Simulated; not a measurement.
## Molecular dynamics of CHFInNO (part 1 of 2)

The run: molecular dynamics of CHFInNO, SMILES N#C[O][InH][F]. Method and program: RKS BLYP/def2-SVP.

The geometry comes from this level: PBE0-D4/def2-TZVP. Figures and captions count atoms from 1; the log counts them from 0 in places.

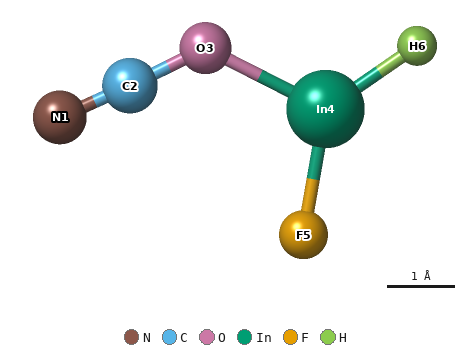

**Figure 1.** The input geometry (ball-and-stick view, seen on its broad side; atoms are numbered from 1 in the order of the input). Sticks mark near contacts.

Input
```yaml
crystal:
  periodic: [false, false, false]
  atoms:
    - {symbol: N, position_ang: [0.862796, -2.346569, -1.070251]}
    - {symbol: C, position_ang: [0.415743, -1.611440, -0.294893]}
    - {symbol: O, position_ang: [-0.079410, -0.840645, 0.583696]}
    - {symbol: In, position_ang: [-0.378491, 1.156073, 0.411061]}
    - {symbol: F, position_ang: [0.230600, 1.665632, -1.335710]}
    - {symbol: H, position_ang: [-1.051229, 1.976939, 1.706096]}
basis:
  gaussian: {orbitals: def2-SVP}
hamiltonian: {xc: {name: BLYP}}
md: {timestep: 1 fs, n_steps: 50, ensemble: nvt_langevin, temperature: 1000, initial_velocities: maxwell_boltzmann, friction: 0.01, seed: 767}
```

Hardware: 2 threads of Arm Neoverse V1, 23 GiB of memory available, shared host.

Command:
```bash
dft run in.yaml --threads 2 --pin off --events-out ev --progress --plain --max-ram 4352MiB
```

The program's output
```
Functional definition: BLYP
  name "BLYP"
  cite "Becke, Phys. Rev. A 38, 3098 (1988) doi:10.1103/PhysRevA.38.3098"
  cite "Lee, Yang & Parr, Phys. Rev. B 37, 785 (1988) doi:10.1103/PhysRevB.37.785"
  parameter beta = 0.0042
  parameter a = 0.04918
  parameter b = 0.132
  parameter c = 0.2533
  parameter d = 0.349
  exchange = b88_x(beta = beta)
  correlation = lyp_c(a = a, b = b, c = c, d = d)
995 factors; their error is unknown
mean field evaluation 1: about -12461.2658 eV, gradient 7.6e1 eV
mean field evaluation 2: about -12301.4138 eV, gradient 2.0e2 eV
mean field evaluation 4: about -12471.7401 eV, gradient 1.8e1 eV
mean field evaluation 8: about -12472.7767 eV, gradient 9.5e-1 eV
mean field evaluation 16: about -12472.7429 eV, gradient 2.7e-3 eV
mean field -12472.74293681 eV, -458.3648485989 hartree, gradient 5.1e-5 eV, S^2 0.000000; 0 other end points of the search recorded, 0 dependent functions left out
the calculation of the forces begins
reference -12472.74327682 eV, -458.3648610941 hartree; 26, 26 occupied and 61, 61 virtual orbitals, 995 factors
md step     0: t =     0.00 fs  T =   833.3 K  F+E_penalty+E_count = -12472.74293681 eV  E_kin = 0.646300 eV  (28 SCF iters)
these checks for a lower state are left out or cut short: starts, cluster_reference, orbital_swaps, neighbouring_geometries, increment
995 factors; their error is unknown
mean field -12472.74840743 eV, -458.3650496404 hartree, gradient 2.2e-5 eV, S^2 0.000000; 0 other end points of the search recorded, 0 dependent functions left out
the calculation of the forces begins
reference -12472.74874713 eV, -458.3650621241 hartree; 26, 26 occupied and 61, 61 virtual orbitals, 995 factors
md step     1: t =     1.00 fs  T =   856.7 K  F+E_penalty+E_count = -12472.74840743 eV  E_kin = 0.664449 eV  (32 SCF iters)
[... from here on the SCF iterations and repeated set-up lines of each step are left out, up to the last step ...]
md step     2: t =     2.00 fs  T =   850.7 K  F+E_penalty+E_count = -12472.73967562 eV  E_kin = 0.659793 eV  (32 SCF iters)
md step     3: t =     3.00 fs  T =   854.9 K  F+E_penalty+E_count = -12472.72505638 eV  E_kin = 0.663007 eV  (32 SCF iters)
md step     4: t =     4.00 fs  T =   849.2 K  F+E_penalty+E_count = -12472.71867686 eV  E_kin = 0.658625 eV  (31 SCF iters)
md step     5: t =     5.00 fs  T =   901.3 K  F+E_penalty+E_count = -12472.72045051 eV  E_kin = 0.698991 eV  (31 SCF iters)
md step     6: t =     6.00 fs  T =   875.7 K  F+E_penalty+E_count = -12472.72124226 eV  E_kin = 0.679145 eV  (31 SCF iters)
md step     7: t =     7.00 fs  T =   880.3 K  F+E_penalty+E_count = -12472.70728758 eV  E_kin = 0.682761 eV  (32 SCF iters)
md step     8: t =     8.00 fs  T =   893.8 K  F+E_penalty+E_count = -12472.67103221 eV  E_kin = 0.693197 eV  (32 SCF iters)
md step     9: t =     9.00 fs  T =   776.4 K  F+E_penalty+E_count = -12472.61318031 eV  E_kin = 0.602143 eV  (31 SCF iters)
md step    10: t =    10.00 fs  T =   708.3 K  F+E_penalty+E_count = -12472.54464002 eV  E_kin = 0.549326 eV  (33 SCF iters)
md step    11: t =    11.00 fs  T =   635.7 K  F+E_penalty+E_count = -12472.47027631 eV  E_kin = 0.493055 eV  (33 SCF iters)
md step    12: t =    12.00 fs  T =   526.8 K  F+E_penalty+E_count = -12472.40102931 eV  E_kin = 0.408528 eV  (33 SCF iters)
md step    13: t =    13.00 fs  T =   459.3 K  F+E_penalty+E_count = -12472.35034830 eV  E_kin = 0.356238 eV  (33 SCF iters)
md step    14: t =    14.00 fs  T =   360.6 K  F+E_penalty+E_count = -12472.31840222 eV  E_kin = 0.279631 eV  (34 SCF iters)
md step    15: t =    15.00 fs  T =   376.0 K  F+E_penalty+E_count = -12472.30219749 eV  E_kin = 0.291616 eV  (33 SCF iters)
md step    16: t =    16.00 fs  T =   425.7 K  F+E_penalty+E_count = -12472.29814532 eV  E_kin = 0.330159 eV  (33 SCF iters)
md step    17: t =    17.00 fs  T =   399.1 K  F+E_penalty+E_count = -12472.29666492 eV  E_kin = 0.309506 eV  (53 SCF iters)
md step    18: t =    18.00 fs  T =   439.1 K  F+E_penalty+E_count = -12472.29024380 eV  E_kin = 0.340574 eV  (33 SCF iters)
md step    19: t =    19.00 fs  T =   454.8 K  F+E_penalty+E_count = -12472.27212439 eV  E_kin = 0.352757 eV  (33 SCF iters)
md step    20: t =    20.00 fs  T =   417.3 K  F+E_penalty+E_count = -12472.24265704 eV  E_kin = 0.323638 eV  (33 SCF iters)
md step    21: t =    21.00 fs  T =   481.1 K  F+E_penalty+E_count = -12472.21723970 eV  E_kin = 0.373143 eV  (33 SCF iters)
md step    22: t =    22.00 fs  T =   502.1 K  F+E_penalty+E_count = -12472.20967791 eV  E_kin = 0.389406 eV  (33 SCF iters)
md step    23: t =    23.00 fs  T =   521.8 K  F+E_penalty+E_count = -12472.22528299 eV  E_kin = 0.404717 eV  (35 SCF iters)
md step    24: t =    24.00 fs  T =   598.1 K  F+E_penalty+E_count = -12472.26080198 eV  E_kin = 0.463847 eV  (32 SCF iters)
md step    25: t =    25.00 fs  T =   688.4 K  F+E_penalty+E_count = -12472.30228645 eV  E_kin = 0.533914 eV  (34 SCF iters)
md step    26: t =    26.00 fs  T =   698.2 K  F+E_penalty+E_count = -12472.33475185 eV  E_kin = 0.541485 eV  (33 SCF iters)
md step    27: t =    27.00 fs  T =   720.9 K  F+E_penalty+E_count = -12472.36142458 eV  E_kin = 0.559067 eV  (33 SCF iters)
md step    28: t =    28.00 fs  T =   647.8 K  F+E_penalty+E_count = -12472.38747464 eV  E_kin = 0.502436 eV  (33 SCF iters)
md step    29: t =    29.00 fs  T =   697.3 K  F+E_penalty+E_count = -12472.41610655 eV  E_kin = 0.540779 eV  (31 SCF iters)
md step    30: t =    30.00 fs  T =   716.4 K  F+E_penalty+E_count = -12472.44557155 eV  E_kin = 0.555575 eV  (32 SCF iters)
md step    31: t =    31.00 fs  T =   682.6 K  F+E_penalty+E_count = -12472.47035583 eV  E_kin = 0.529365 eV  (35 SCF iters)
md step    32: t =    32.00 fs  T =   828.6 K  F+E_penalty+E_count = -12472.49128172 eV  E_kin = 0.642667 eV  (34 SCF iters)
md step    33: t =    33.00 fs  T =  1010.0 K  F+E_penalty+E_count = -12472.50735213 eV  E_kin = 0.783300 eV  (34 SCF iters)
md step    34: t =    34.00 fs  T =   982.3 K  F+E_penalty+E_count = -12472.52110893 eV  E_kin = 0.761839 eV  (33 SCF iters)
md step    35: t =    35.00 fs  T =  1004.9 K  F+E_penalty+E_count = -12472.53454628 eV  E_kin = 0.779389 eV  (33 SCF iters)
md step    36: t =    36.00 fs  T =   961.4 K  F+E_penalty+E_count = -12472.54468302 eV  E_kin = 0.745613 eV  (32 SCF iters)
md step    37: t =    37.00 fs  T =  1041.6 K  F+E_penalty+E_count = -12472.54998212 eV  E_kin = 0.807789 eV  (33 SCF iters)
md step    38: t =    38.00 fs  T =  1156.3 K  F+E_penalty+E_count = -12472.55221960 eV  E_kin = 0.896790 eV  (33 SCF iters)
md step    39: t =    39.00 fs  T =  1118.2 K  F+E_penalty+E_count = -12472.54458450 eV  E_kin = 0.867247 eV  (33 SCF iters)
md step    40: t =    40.00 fs  T =  1115.5 K  F+E_penalty+E_count = -12472.52207915 eV  E_kin = 0.865102 eV  (33 SCF iters)
md step    41: t =    41.00 fs  T =  1015.6 K  F+E_penalty+E_count = -12472.48669086 eV  E_kin = 0.787645 eV  (33 SCF iters)
md step    42: t =    42.00 fs  T =   978.9 K  F+E_penalty+E_count = -12472.44155782 eV  E_kin = 0.759220 eV  (33 SCF iters)
md step    43: t =    43.00 fs  T =   882.6 K  F+E_penalty+E_count = -12472.40118663 eV  E_kin = 0.684512 eV  (30 SCF iters)
md step    44: t =    44.00 fs  T =   811.4 K  F+E_penalty+E_count = -12472.37127361 eV  E_kin = 0.629322 eV  (32 SCF iters)
md step    45: t =    45.00 fs  T =   784.9 K  F+E_penalty+E_count = -12472.34358477 eV  E_kin = 0.608717 eV  (31 SCF iters)
md step    46: t =    46.00 fs  T =   739.7 K  F+E_penalty+E_count = -12472.31085988 eV  E_kin = 0.573694 eV  (32 SCF iters)
md step    47: t =    47.00 fs  T =   716.7 K  F+E_penalty+E_count = -12472.27401847 eV  E_kin = 0.555856 eV  (31 SCF iters)
md step    48: t =    48.00 fs  T =   721.8 K  F+E_penalty+E_count = -12472.24660010 eV  E_kin = 0.559815 eV  (32 SCF iters)
md step    49: t =    49.00 fs  T =   767.7 K  F+E_penalty+E_count = -12472.24134359 eV  E_kin = 0.595400 eV  (32 SCF iters)
these checks for a lower state are left out or cut short: starts, cluster_reference, orbital_swaps, neighbouring_geometries, increment
995 factors; their error is unknown
mean field -12472.26143895 eV, -458.3471538791 hartree, gradient 2.5e-5 eV, S^2 0.000000; 0 other end points of the search recorded, 0 dependent functions left out
the calculation of the forces begins
reference -12472.26178098 eV, -458.3471664482 hartree; 26, 26 occupied and 61, 61 virtual orbitals, 995 factors
995 factors; their error is unknown
mean field evaluation 416: about -12472.2614 eV, gradient 2.1e-3 eV
mean field -12472.26143895 eV, -458.3471538791 hartree, gradient 2.5e-5 eV, S^2 0.000000; 1 other end points of the search recorded, 0 dependent functions left out
the calculation of the forces begins
reference -12472.26178098 eV, -458.3471664482 hartree; 26, 26 occupied and 61, 61 virtual orbitals, 995 factors
md step    50: t =    50.00 fs  T =   864.1 K  F+E_penalty+E_count = -12472.26143895 eV  E_kin = 0.670168 eV  (32 SCF iters)
```

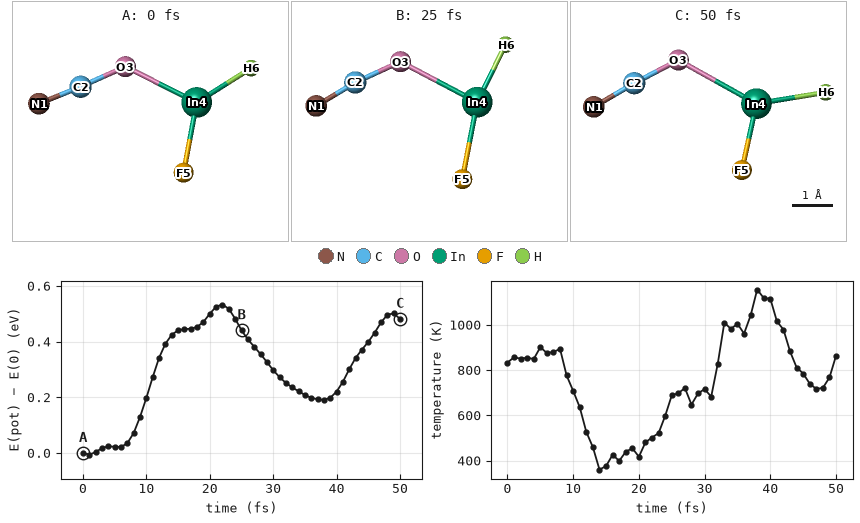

**Figure 2.** Frames of the molecular dynamics (ball-and-stick, seen at an oblique angle) above the curves, on which the letters mark them. The trajectory kept here has 51 frames over 50 fs. The temperature starts at 833 K, ranges from 361 to 1156 K and averages 860 K over the second half. The potential energy ends 0.481 eV above its first value. After an unweighted best fit of the last frame on the first, the root-mean-square displacement is 0.29 Å, and H6 has moved furthest (0.50 Å).

```
Total energy: -12472.26178098 eV, -458.3471664482 hartree
Atom 0 at     0.593517    -2.490873    -1.212901 Å, force    -0.555747     1.050050     1.841142 eV/Å
Atom 1 at     0.256114    -1.812840    -0.271986 Å, force     0.367328    -0.536058    -1.660795 eV/Å
Atom 2 at    -0.141815    -1.054443     0.691147 Å, force     0.052357     0.865084    -0.171385 eV/Å
Atom 3 at    -0.239388     1.200613     0.431862 Å, force    -1.302029    -1.290429     3.761823 eV/Å
Atom 4 at     0.393884     1.594661    -1.249542 Å, force     1.403374     0.658008    -3.736998 eV/Å
Atom 5 at    -0.668381     2.665447     1.363394 Å, force     0.034717    -0.746655    -0.033786 eV/Å
Dipole moment:    -0.404741     1.093210     0.855238 e Å
```

Trajectory as extended XYZ (Å, eV, eV/Å), 32 of the 51 frames kept, from step=0 to step=50
```
6
Properties=species:S:1:pos:R:3:forces:R:3 step=0 time_fs=0.0 energy=-12472.74294 temperature=833.3
N     0.8628   -2.3466   -1.0703    1.0183  -1.6906  -1.7585
C     0.4157   -1.6114   -0.2949   -0.5238   0.8345   0.9208
O    -0.0794   -0.8406    0.5837   -0.3201  -0.1730   0.8759
In   -0.3785    1.1561    0.4111   -0.3916   0.5352   0.7276
F     0.2306    1.6656   -1.3357    0.3737   0.3148  -1.0727
H    -1.0512    1.9769    1.7061   -0.1565   0.1790   0.3068
6
Properties=species:S:1:pos:R:3:forces:R:3 step=2 time_fs=2.0 energy=-12472.73968 temperature=850.7
N     0.8602   -2.3558   -1.0795    0.4905  -0.8687  -0.8538
C     0.4024   -1.6221   -0.2920    0.0146   0.0192   0.0034
O    -0.0883   -0.8446    0.5815   -0.3388  -0.1265   0.8326
In   -0.3788    1.1595    0.4160    0.3156   0.2724  -0.8666
F     0.2416    1.6722   -1.3663    0.0382   0.0657  -0.1764
H    -0.9739    1.8721    1.7349   -0.5201   0.6378   1.0608
6
Properties=species:S:1:pos:R:3:forces:R:3 step=3 time_fs=3.0 energy=-12472.72506 temperature=854.9
N     0.8579   -2.3608   -1.0863    0.0945  -0.2536  -0.1830
C     0.3946   -1.6253   -0.2900    0.4587  -0.6741  -0.7481
O    -0.0924   -0.8488    0.5826   -0.3925  -0.0011   0.8823
In   -0.3788    1.1613    0.4177    0.5372   0.2381  -1.4198
F     0.2476    1.6763   -1.3818   -0.1090  -0.0352   0.2159
H    -0.9451    1.8238    1.7605   -0.5890   0.7260   1.2528
6
Properties=species:S:1:pos:R:3:forces:R:3 step=5 time_fs=5.0 energy=-12472.72045 temperature=901.3
N     0.8522   -2.3695   -1.0963   -0.4349   0.5379   0.7051
C     0.3798   -1.6335   -0.2864    1.0249  -1.5215  -1.6938
O    -0.1020   -0.8588    0.5869   -0.4450   0.1647   0.8910
In   -0.3776    1.1645    0.4200    0.6332   0.4524  -1.6742
F     0.2613    1.6866   -1.4129   -0.3587  -0.1870   0.8826
H    -0.9095    1.7413    1.8458   -0.4195   0.5535   0.8893
6
Properties=species:S:1:pos:R:3:forces:R:3 step=6 time_fs=6.0 energy=-12472.72124 temperature=875.7
N     0.8479   -2.3725   -1.1019   -0.5459   0.6934   0.9065
C     0.3746   -1.6396   -0.2855    1.0649  -1.5560  -1.7779
O    -0.1067   -0.8631    0.5901   -0.3820   0.0975   0.7601
In   -0.3766    1.1659    0.4212    0.5675   0.6200  -1.4769
F     0.2675    1.6923   -1.4288   -0.4587  -0.2418   1.1602
H    -0.9076    1.7060    1.9011   -0.2457   0.3870   0.4280
6
Properties=species:S:1:pos:R:3:forces:R:3 step=8 time_fs=8.0 energy=-12472.67103 temperature=893.8
N     0.8370   -2.3766   -1.1101   -0.3704   0.3970   0.6211
C     0.3672   -1.6555   -0.2882    0.5530  -0.6904  -0.9041
O    -0.1166   -0.8715    0.6008   -0.0680  -0.3306   0.1513
In   -0.3745    1.1691    0.4241    0.4428   0.7795  -1.0102
F     0.2781    1.7029   -1.4574   -0.6098  -0.3184   1.5863
H    -0.9079    1.6334    2.0182    0.0524   0.1629  -0.4444
6
Properties=species:S:1:pos:R:3:forces:R:3 step=10 time_fs=10.0 energy=-12472.54464 temperature=708.3
N     0.8280   -2.3810   -1.1143   -0.0191  -0.1585   0.0052
C     0.3603   -1.6742   -0.2922   -0.1650   0.4837   0.3755
O    -0.1301   -0.8835    0.6145    0.2696  -0.7410  -0.5388
In   -0.3738    1.1735    0.4262    0.4129   0.6678  -0.7209
F     0.2871    1.7110   -1.4813   -0.7109  -0.3652   1.8719
H    -0.9038    1.5579    2.1174    0.2124   0.1130  -0.9929
6
Properties=species:S:1:pos:R:3:forces:R:3 step=11 time_fs=11.0 energy=-12472.47028 temperature=635.7
N     0.8237   -2.3826   -1.1163    0.1986  -0.4881  -0.3712
C     0.3581   -1.6837   -0.2938   -0.5616   1.1059   1.0682
O    -0.1367   -0.8895    0.6217    0.4337  -0.9202  -0.8708
In   -0.3737    1.1764    0.4264    0.4329   0.5535  -0.6601
F     0.2903    1.7148   -1.4921   -0.7482  -0.3818   1.9774
H    -0.8956    1.5213    2.1539    0.2445   0.1308  -1.1435
```

Timing: the run behind this (6 atoms in its input) took 68 s (wall time) on 2 threads of Arm Neoverse V1. The machine was shared, and the program was a development build.
